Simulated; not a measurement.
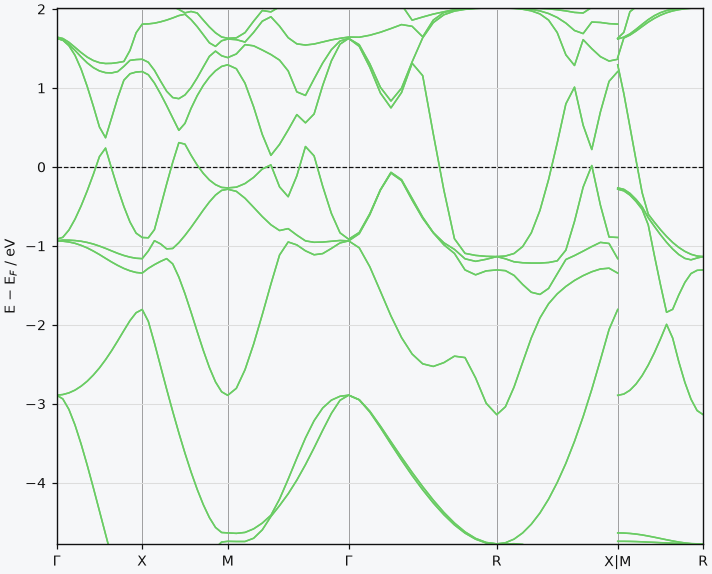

Band structure. Energies are counted from the Fermi level.

What lattice type does the k path imply?

A simple cubic lattice: the path Γ–X–M–Γ–R–X|M–R runs through the special points of its Brillouin zone.

Calculation on LaIn₃, space group Pm-3m (No. 221), 4 atoms in the cell; cubic a = 4.774 Å.

Method: PBEsol, built-in PAW, spin-orbit coupling, no magnetisation, 6×6×6 k mesh, 420 eV cutoff, Fermi-Dirac smearing of 0.05 eV.

Does this material conduct, going by its bands?

A metal: bands cross the Fermi level along this path.

Which levels at Γ lie nearest to the Fermi level?

At Γ the nearest levels lie 0.92 eV below and 1.63 eV above the Fermi level.

The PAW data sets were made with another functional. The cell comes from a database of computed structures, and whether it is the stable form of this composition wasn't checked. Bands are joined in order of energy, so crossings between the computed points show as kinks or gaps.

A run of the PBEsol band structure with spin-orbit coupling behind this (4 atoms in its input) took 78 s of wall time on one thread of Intel Xeon at 2.3 GHz, with a peak memory of 0.92 GiB. The host was shared with other jobs. The program was a development build.
